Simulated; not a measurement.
# A point defect in SiO2: what the electrons do

Supercell: a = 9.91 Å, b = 9.91 Å, c = 9.91 Å, α = 119.61°, β = 119.61°, γ = 90.68°.

The calculation used an electronic-structure code, DFT PBE, scalar-relativistic, plane waves, PAW.

Core electrons are frozen (PAW), so the maps are meaningful between the atoms, not at the nuclei.

### 1. The defect

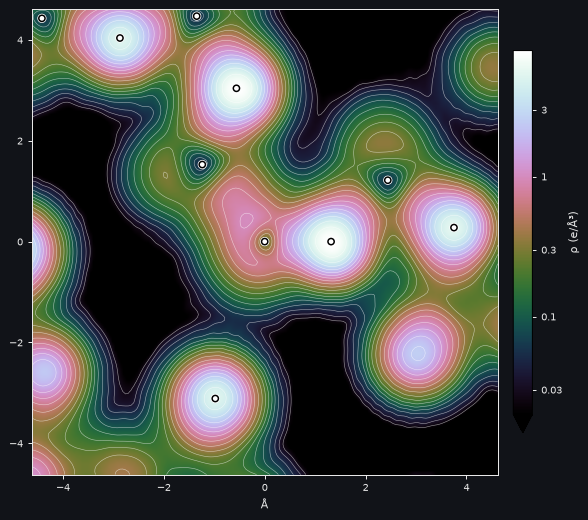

A point defect in SiO2, in a 48-site supercell (relaxed): valence pseudo-density, on a plane through the defect site (centre) and two of its neighbours; periodic copies of the defect may show near the edges. Circles mark nuclei.

Host space group P4_12_12; k mesh 2×2×2, Gaussian smearing of 0.05 eV; spin-polarised. The whole host distorts in the relaxation (its database cell isn't a minimum at this level), so more than the defect changes. The defect started at one place with small seeded moments; other sites and spin states weren't tried.

Which defect is it: interstitial Li, an oxygen vacancy or interstitial B?

Interstitial B: the cell holds an extra atom off the host sites. Counted by group (filled d shells left out), the cell holds 3 valence electrons more than the perfect one.

### 2. Spin

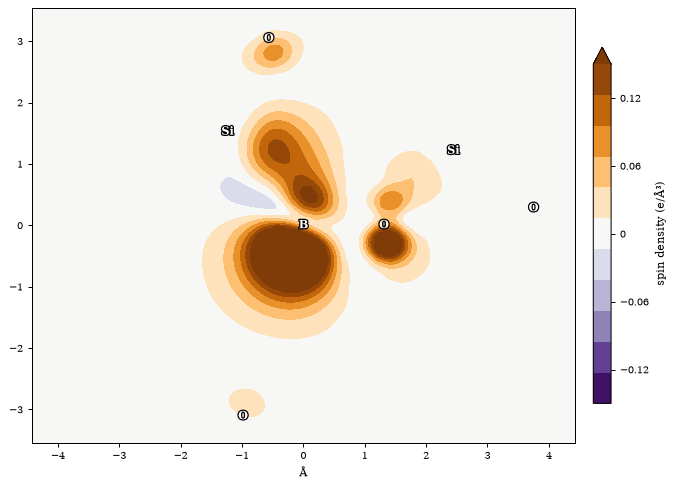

*Interstitial B in SiO2 (48-site supercell, relaxed). Spin density (up less down): a map on a plane through the defect site (centre) and two of its neighbours; periodic copies of the defect may show near the edges.*

How large is the moment, and where does it sit?

The supercell carries 1.0 μB.
- The unpaired spin is localised: over 95 % of it stands above the even share that like atoms far from the site hold, and about 75 % lies on the two atoms within 1.6 Å of the site, out of 49. The largest shares are on the B atom at the site (65 %), one O atom 1.3 Å from the site (10 %) and one O atom 3.1 Å from the site (under 10 %).
- Shares are sums over atomic cells sized by the Bader volumes, so neighbours' cells catch the tails of the central atom's orbitals, and their own moments can be near zero or opposite.

### 3. States near the Fermi level

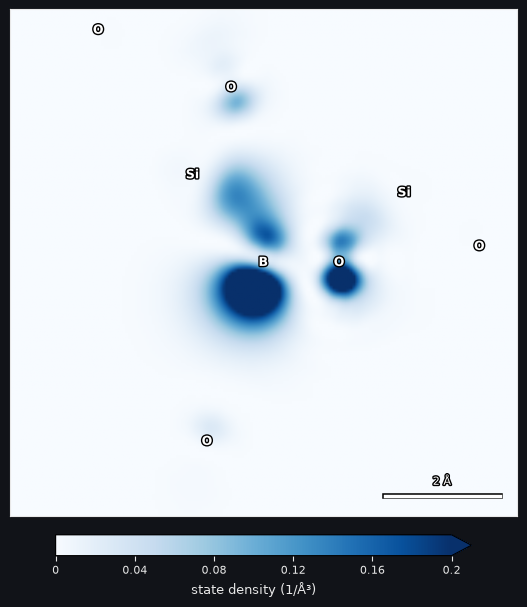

Interstitial B in SiO2 (48-site supercell, relaxed). Density of the Kohn–Sham states between −0.81 and −0.72 eV from the Fermi level (set midway between the highest filled and lowest empty level), scaled to one electron: a map on a plane through the defect site (centre) and two of its neighbours; periodic copies of the defect may show near the edges.

Is this a localised defect state, and where does it sit?

The state is localised: over 95 % of it stands above the even share that like atoms far from the site hold, and about 70 % lies on the two atoms within 1.6 Å of the site, out of 49. The largest shares are on the B atom at the site (60 %), one O atom 1.3 Å from the site (15 %) and one O atom 3.1 Å from the site (under 10 %).
Shares are sums over atomic cells sized by the Bader volumes.
Projected on a minimal set of atomic orbitals, a measure other than the cells, its character is B 2p (60 %), O 2p (15 %) and B 2s (10 %).
The window holds 1 spin-orbital, filled, all of one spin.
The perfect supercell's gap on this k mesh is 5.8 eV (semilocal functionals narrow gaps, and a coarse mesh can miss the band edges).

### 4. Another window

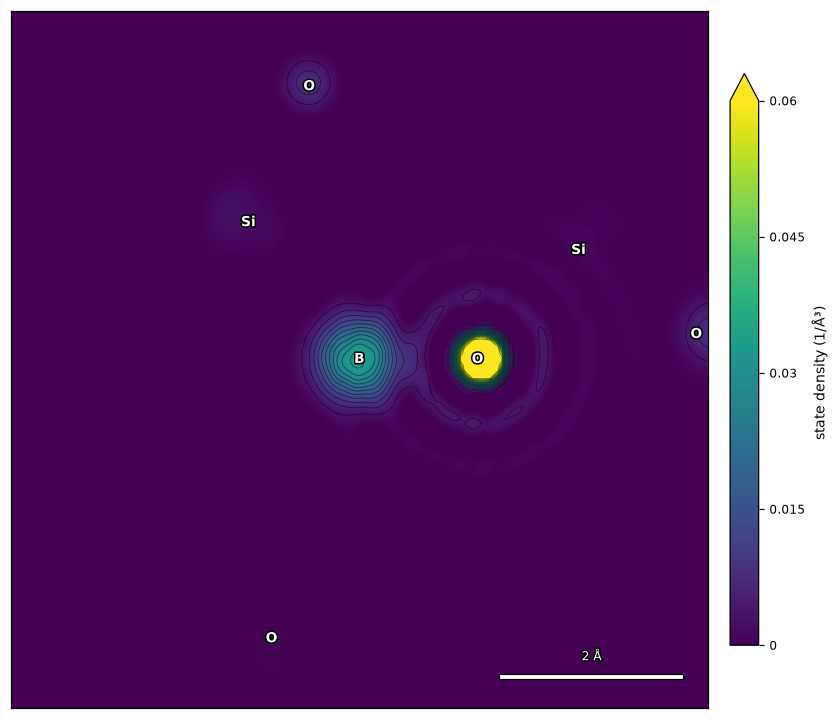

Interstitial B in SiO2 (48-site supercell, relaxed). Density of the Kohn–Sham states between +0.72 and +0.82 eV from the Fermi level (set midway between the highest filled and lowest empty level), scaled to one electron: a map on a plane through the defect site (centre) and two of its neighbours; periodic copies of the defect may show near the edges.

Is this a localised defect state, and where does it sit?

The state is localised: over 95 % of it stands above the even share that like atoms far from the site hold, and about 70 % lies on the two atoms within 1.6 Å of the site, out of 49. The largest shares are on the B atom at the site (55 %), one O atom 1.3 Å from the site (15 %) and two O atoms 2.9 Å from the site (10 % together).
- Shares are sums over atomic cells sized by the Bader volumes.
- Projected on a minimal set of atomic orbitals, a measure other than the cells, its character is B 2p (65 %), O 2p (20 %) and Si 3p (10 %).
- The window holds 1 spin-orbital, empty, all of one spin.
- The perfect supercell's gap on this k mesh is 5.8 eV (semilocal functionals narrow gaps, and a coarse mesh can miss the band edges).

### 5. Changing the charge

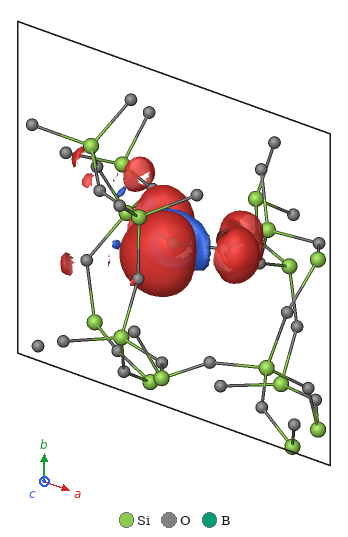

Interstitial B in SiO2 (48-site supercell, charge +1 at the neutral defect's positions). Change of density from the neutral defect, for each electron removed, positive where density is lost: red surfaces at +0.02 and blue ones at −0.02 1/Å³, in the supercell (defect at the centre) seen along the c axis (the regions close to the nuclei are left out). Cores are masked to 0.8 Å (Si), 0.6 Å (O) and 0.7 Å (B).

Host space group P4_12_12; k mesh 2×2×2, Gaussian smearing of 0.05 eV; spin-polarised; the charge is compensated by a uniform background, with no correction for the cell's size. The whole host distorts in the relaxation (its database cell isn't a minimum at this level), so more than the defect changes. The B atom has relaxed 1.4 Å away from where it was put; distances are from its end position. The defect started at one place with small seeded moments; other sites and spin states weren't tried.

Where does the charge come from or go?

The map is the change of the whole density, so it holds the host's screening as well as the carrier: about 60 % of it stands above the even share that like atoms far from the site hold, and about 45 % lies on the two atoms within 1.6 Å of the site, out of 49. The largest shares are on the B atom at the site (30 %), one O atom 1.3 Å from the site (15 %) and one O atom 3.1 Å from the site (under 10 %).
- Shares are sums over atomic cells sized by the Bader volumes.
- The moment goes from 1.0 to 0.0 μB.
- The moment changes by about one μB, so the electron removed is of one spin; this alone doesn't say whether it belongs to the defect or to a host band.

Time and hardware: 5 timed runs behind this (inputs of 48 to 49 atoms) took 2.2 s to 4.4 min of wall time each (median 1.7 min), on 4 threads of AMD EPYC 9R45 (Zen 5). Launch command: `dft run input.yaml --threads 4 --pin off --max-ram 10240MiB --backend cpu --events-out ev --progress --plain --runs-dir out`. The machines were shared with other jobs. The program was a development build.
